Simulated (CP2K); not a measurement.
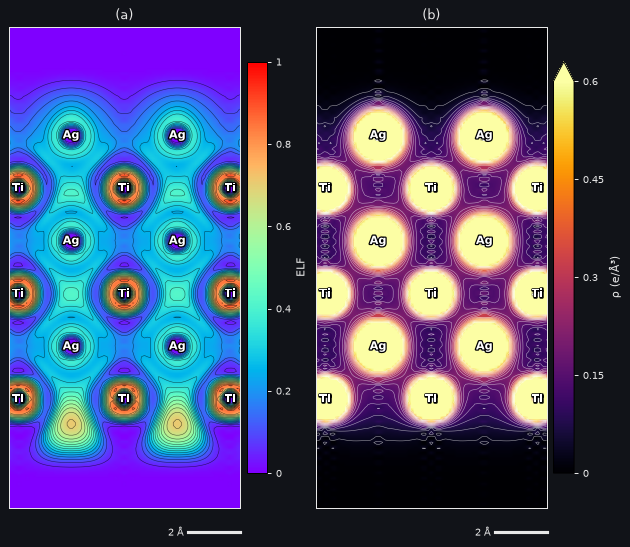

Figure. TiAg (slab). (a) ELF; (b) valence pseudo-density on the (110) plane of the calculation cell, a cut from vacuum to vacuum.

These are results of Kohn-Sham DFT of a periodic cell, PBE, GTH-PBE with UZH-DZVP basis in CP2K 2026.2, not measurements.

Q: Describe what can be read from this map.

A: Atoms in the plane: Ti and Ag. Ti–Ag (2.89 Å): ρ is about 0.2 e/Å³ halfway; the ELF is about 0.25 at the midpoint: no shared electron pair shows on this line. The density dies away to nearly zero in the vacuum. The features right at Ti lie inside the core regions, where the map follows smoothed inner orbitals and isn't to be read closely.

Time and hardware: the CP2K run behind this took 50 s of wall time on 4 MPI ranks of Intel Xeon Platinum 8488C (Sapphire Rapids). The host was shared with other jobs.
